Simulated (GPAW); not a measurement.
## A GW run on AlAs (F-43m) in GPAW, with inputs changed

A base run on AlAs (F-43m), then changed inputs.

Program: GPAW 26.7.0. Level of theory: PBE and many-body steps on it, plane waves. Results are calculated unless marked as measured.

**1. Set-up**

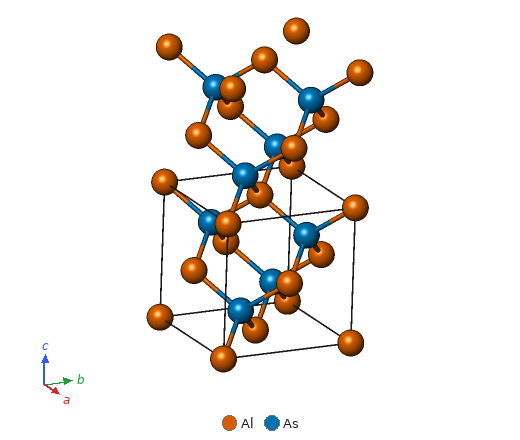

Start, viewed slightly off an axis; aluminium orange, arsenic blue. 1×1×2 cells are drawn. This picture shows the conventional cell, with its axes. Bonds to atoms that aren't drawn are left out. Some periodic images of atoms are drawn too.

Structure file:

```xyz
2
Lattice="0.0000 2.8304 2.8304 2.8304 0.0000 2.8304 2.8304 2.8304 0.0000" Properties=species:S:1:pos:R:3 pbc="T T T"
Al    0.0000    0.0000    0.0000
As    1.4152    1.4152    1.4152
```

The cell and positions come from the Crystallography Open Database and are kept as given unless a step says otherwise.

**2. Base**

This step: GPAW 26.7.0; G0W0 on PBE, plane waves, PAW.

G0W0 replaces the xc potential by the self-energy, built once from these orbitals. Only a window of levels is corrected, while the sums run over the empty bands that the input names.

run.py reads:

```python
import json
import numpy as np
from gpaw.mpi import world
from gpaw.response.g0w0 import G0W0

gw = G0W0('full.gpw',
    filename='gw',
    kpts=[0, 5],
    bands=(2, 6),
    ecut=125,
    nbands=143,
    integrate_gamma='WS',
    mpa={'npoles': 4, 'wrange': [0, 40], 'varpi': 20.0, 'eta0': 0.01, 'eta_rest': 1.0, 'alpha': 1})
gw.calculate()
res = {mode: {k: v for k, v in r.items() if k != 'sigma_eskwn'}
       for mode, r in gw.all_results.items()}

if world.rank == 0:
    with open('result.json', 'w') as f:
        json.dump(res, f, default=lambda x: x.tolist())
```

The run is started by

```bash
> mpirun -n 4 gpaw python run.py
```

Numbers of over 12 decimals in the logs are rounded to 6 here.

Log:

```text
Using integrator: PointIntegrator
FrequencyGridDescriptor(from 0.000+0.010j to 40.000+20.000j eV, 8 points)
Nonperiodic BCs:  [False False False]
Using integrator: PointIntegrator
FrequencyGridDescriptor(from 0.000+0.010j to 40.000+20.000j eV, 8 points)
Nonperiodic BCs:  [False False False]
  ___  _ _ _
 |   || | | |
 | | || | | |
 |__ ||_____|
 |___|

BZ k-points: Symmetries present (total): 24

  [... matrices ...]
64 k-points: 4 x 4 x 4 Monkhorst-Pack grid + [1/8,1/8,1/8]
8 k-points in the irreducible part of the Brillouin zone
       k-points in crystal coordinates                weights
   0:     0.00000000    0.00000000    0.00000000          1/64
   1:     0.25000000    0.25000000    0.00000000          6/64
   2:     0.25000000    0.25000000    0.25000000          8/64
   3:     0.50000000    0.25000000   -0.25000000          6/64
   4:     0.50000000    0.25000000    0.25000000         12/64
   5:     0.50000000    0.50000000    0.00000000          3/64
   6:     0.50000000    0.50000000    0.25000000         24/64
   7:     0.50000000    0.50000000    0.50000000          4/64

Distributing spins, k-points and bands (1 x 2 x 4) over 4 processes
Number of blocks: 1

Quasi particle states:
k-points (IBZ indices): [0, 5]
Band range: (2, 6)
  [... matrices ...]
Computational parameters:
Plane wave cut-off: 125 eV
Number of bands: 143
Coulomb cutoff: None
Broadening: 0.1 eV

fxc modes: GW
Kernel: RPA
Using multipole approximation:
  Number of poles: 4
  Energy range: Re(E[-1]) = 1.470 Hartree
  Imaginary range: Im(E[-1]) = 0.735 Hartree
  Imaginary shift: Im(E[1]) = 0.037 Hartree
  Imaginary Origin shift: Im(E[0])= 0.000 Hartree
Summing all q:

Calculating screened Coulomb potential
No Coulomb truncation
FrequencyGridDescriptor(from 0.000+0.010j to 40.000+20.000j eV, 8 points)
Removing empty qpoint cache files...

Calculating chi0 body with:
    Ground state adapter containing:
    Number of spins: 1
    Number of kpoints: 64
    Number of irreducible kpoints: 8
    Number of completely occupied states: 4
    Number of partially occupied states: 4
    Occupied states memory: 0.48828125 M / cpu

    Linear response parametrization:
    q_c: [0.0, 0.0, 0.0]
    Number of frequency points: 8
    Planewave cutoff: 125.0
    Number of bands: 143
    Number of planewaves: 137
    Broadening (eta): 1e-06
    comm.size: 4
    kncomm.size: 4
    blockcomm.size: 1

    Memory estimate of potentially large arrays:
        chi0_wGG: 2.291138 M / cpu
Integrating chi0 body.

Symmetries of q_c:
    Direct symmetries (Uq -> q): 24
    Indirect symmetries (TUq -> q): 24
In total 48 allowed symmetries.

  [... matrices ...]
8 groups of equivalent kpoints. 87.5% reduction.

Integral kind: response function
Integrating chi0 head and wings.

Symmetries of q_c:
    Direct symmetries (Uq -> q): 24
    Indirect symmetries (TUq -> q): 24
In total 48 allowed symmetries.

  [... matrices ...]
8 groups of equivalent kpoints. 87.5% reduction.

Integral kind: response function wings

Calculating chi0 body with:
    Ground state adapter containing:
    Number of spins: 1
    Number of kpoints: 64
    Number of irreducible kpoints: 8
    Number of completely occupied states: 4
    Number of partially occupied states: 4
    Occupied states memory: 0.48828125 M / cpu

    Linear response parametrization:
[... the further q-points ...]

Results:
f:      Occupation numbers
eps:     KS-eigenvalues [eV]
vxc:     KS vxc [eV]
exx:     Exact exchange [eV]
sigma:   Self-energies [eV]
dsigma:  Self-energy derivatives
Z:       Renormalization factors
qp:      QP-energies [eV]

k-point 0 (0): (0.000, 0.000, 0.000)                GW
band       f     eps     vxc     exx   sigma  dsigma       Z      qp
                                                                   GW
   2   1.000   4.309 -13.914 -15.864   1.213  -0.293   0.774   3.740
   3   1.000   4.309 -13.914 -15.864   1.213  -0.293   0.774   3.740
   4   0.000   6.373 -13.840  -9.462  -3.746  -0.275   0.784   6.868
   5   0.000   8.603 -11.190  -6.618  -4.259  -0.299   0.770   8.843

k-point 1 (5): (0.500, 0.500, 0.000)                GW
band       f     eps     vxc     exx   sigma  dsigma       Z      qp
                                                                   GW
   2   1.000   2.136 -12.594 -15.404   1.892  -0.328   0.753   1.445
   3   1.000   2.136 -12.594 -15.404   1.892  -0.328   0.753   1.445
   4   0.000   5.742  -9.089  -5.384  -3.638  -0.262   0.792   5.795
   5   0.000   6.600 -10.238  -6.364  -3.704  -0.267   0.789   6.735
```

The job ended after 39 s (4 MPI ranks of Arm Neoverse V2, shared host; peak memory 1.1 GiB; 2.6 min of CPU time).

This step gave:

```
G0W0 gap on the points computed              : 2.055 eV
least direct G0W0 gap on the computed points : 3.129 eV
Z at the valence top                         : 0.7735
Z at the conduction bottom                   : 0.7923
starting gap on the mesh                     : 1.432 eV
k of the valence top                         : 0, 0, 0
k of the conduction bottom                   : 0.5, 0.5, 0
```

The gap on the mesh goes from 1.43 eV to 2.06 eV, a correction of +0.62 eV.

**3. Number of poles**

run.py: that of step 2 with these lines changed.

```diff
@@ -12,3 +12,3 @@
     integrate_gamma='WS',
-    mpa={'npoles': 4, 'wrange': [0, 40], 'varpi': 20.0, 'eta0': 0.01, 'eta_rest': 1.0, 'alpha': 1})
+    mpa={'npoles': 2, 'wrange': [0, 30], 'varpi': 20.0, 'eta0': 0.01, 'eta_rest': 1.0, 'alpha': 1})
 gw.calculate()
```

The run is started by

```bash
> mpirun -n 4 gpaw python run.py
```

Log:

```text
Using integrator: PointIntegrator
FrequencyGridDescriptor(from 0.000+0.010j to 30.000+20.000j eV, 4 points)
Nonperiodic BCs:  [False False False]
Using integrator: PointIntegrator
FrequencyGridDescriptor(from 0.000+0.010j to 30.000+20.000j eV, 4 points)
Nonperiodic BCs:  [False False False]
  ___  _ _ _
 |   || | | |
 | | || | | |
 |__ ||_____|
 |___|

BZ k-points: Symmetries present (total): 24

  [... matrices ...]
64 k-points: 4 x 4 x 4 Monkhorst-Pack grid + [1/8,1/8,1/8]
8 k-points in the irreducible part of the Brillouin zone
       k-points in crystal coordinates                weights
   0:     0.00000000    0.00000000    0.00000000          1/64
   1:     0.25000000    0.25000000    0.00000000          6/64
   2:     0.25000000    0.25000000    0.25000000          8/64
[...]
6:     0.50000000    0.50000000    0.25000000         24/64
   7:     0.50000000    0.50000000    0.50000000          4/64

Distributing spins, k-points and bands (1 x 2 x 4) over 4 processes
Number of blocks: 1

Quasi particle states:
k-points (IBZ indices): [0, 5]
Band range: (2, 6)
  [... matrices ...]
Computational parameters:
Plane wave cut-off: 125 eV
Number of bands: 143
Coulomb cutoff: None
Broadening: 0.1 eV

fxc modes: GW
Kernel: RPA
Using multipole approximation:
  Number of poles: 2
  Energy range: Re(E[-1]) = 1.102 Hartree
  Imaginary range: Im(E[-1]) = 0.735 Hartree
  Imaginary shift: Im(E[1]) = 0.037 Hartree
  Imaginary Origin shift: Im(E[0])= 0.000 Hartree
Summing all q:

Calculating screened Coulomb potential
No Coulomb truncation
FrequencyGridDescriptor(from 0.000+0.010j to 30.000+20.000j eV, 4 points)
Removing empty qpoint cache files...

Calculating chi0 body with:
    Ground state adapter containing:
    Number of spins: 1
[...]
Number of frequency points: 4
    Planewave cutoff: 125.0
    Number of bands: 143
    Number of planewaves: 137
    Broadening (eta): 1e-06
    comm.size: 4
    kncomm.size: 4
    blockcomm.size: 1

    Memory estimate of potentially large arrays:
        chi0_wGG: 1.145569 M / cpu
Integrating chi0 body.

Symmetries of q_c:
    Direct symmetries (Uq -> q): 24
    Indirect symmetries (TUq -> q): 24
In total 48 allowed symmetries.

  [... matrices ...]
8 groups of equivalent kpoints. 87.5% reduction.

Integral kind: response function
Integrating chi0 head and wings.

Symmetries of q_c:
    Direct symmetries (Uq -> q): 24
    Indirect symmetries (TUq -> q): 24
In total 48 allowed symmetries.

  [... matrices ...]
8 groups of equivalent kpoints. 87.5% reduction.

Integral kind: response function wings

Calculating chi0 body with:
    Ground state adapter containing:
    Number of spins: 1
    Number of kpoints: 64
    Number of irreducible kpoints: 8
    Number of completely occupied states: 4
    Number of partially occupied states: 4
    Occupied states memory: 0.48828125 M / cpu

    Linear response parametrization:
[... the further q-points ...]

Results:
f:      Occupation numbers
eps:     KS-eigenvalues [eV]
vxc:     KS vxc [eV]
exx:     Exact exchange [eV]
sigma:   Self-energies [eV]
dsigma:  Self-energy derivatives
Z:       Renormalization factors
qp:      QP-energies [eV]

k-point 0 (0): (0.000, 0.000, 0.000)                GW
band       f     eps     vxc     exx   sigma  dsigma       Z      qp
                                                                   GW
   2   1.000   4.309 -13.914 -15.864   1.252  -0.285   0.778   3.767
   3   1.000   4.309 -13.914 -15.864   1.252  -0.285   0.778   3.767
   4   0.000   6.373 -13.840  -9.462  -3.735  -0.269   0.788   6.879
[...]
k-point 1 (5): (0.500, 0.500, 0.000)                GW
band       f     eps     vxc     exx   sigma  dsigma       Z      qp
                                                                   GW
[...]
4   0.000   5.742  -9.089  -5.384  -3.640  -0.256   0.796   5.793
   5   0.000   6.600 -10.238  -6.364  -3.702  -0.261   0.793   6.737
```

It took 25 s on 4 MPI ranks; peak memory 1 GiB.

This step gave:

| Quantity | Value |
| --- | --- |
| G0W0 gap on the points computed | 2.027 eV |
| least direct G0W0 gap on the computed points | 3.113 eV |
| Z at the valence top | 0.7784 |
| Z at the conduction bottom | 0.7964 |
| starting gap on the mesh | 1.432 eV |
| k of the valence top | 0, 0, 0 |
| k of the conduction bottom | 0.5, 0.5, 0 |

Against G0W0 in GPAW (4×4×4 mesh, 143 bands, screening to 125 eV, multipole), the gap moves by −0.029 eV.

**4. Side by side**

Times are wall times on 4 MPI ranks of Arm Neoverse V2, shared host, good to a factor of about two.

```csv
run,mesh,bands,screening cutoff (eV),DFT gap (eV),gap on the mesh (eV),direct (eV),time
base,4×4×4,143,125,1.432,2.055,3.129,39 s
number of poles,4×4×4,143,125,1.432,2.027,3.113,25 s
```

**5. Summary of results**

```yaml
base: 2.055 eV
number_of_poles: 2.027 eV
known_limits: not at the basis limit; no spin-orbit coupling; coarse k mesh
```

**Reading.** Number of poles: −0.029 eV against base. Bands and cutoff are finite, so the gap is not at the basis limit. The miss can reach some tenths of an eV and take either sign; the mesh is an error of its own. These stock PAW sets were not made for GW; the filled d or f shell of As lies in the frozen core, which bears on start and correction. In the G0W0 runs levels were corrected at 2 k points alone, so a gap called «on the mesh» is the least over those, and an edge elsewhere would be missed. The 4×4×4 mesh is coarse for this cell, which bears on the long-range parts of exchange and screening. The many-body steps are scalar-relativistic: spin-orbit coupling is not in them.

[Paths, hosts, dates, memory and timing lines, banners, echoed tables and standing remarks are left out of the program output.]

[Logs are printed without paths, hosts, clocks, repeated set-up lines and the standing remarks that a program may print on its own settings, such as how far it seeks lower states.]

[Runs of the session that timed out or met a known fault of the program may be left out.]

[Hosts, paths, dates, database ids (printed as entryN), source tags and the programs' standing remarks are cut or masked in the printed files.]
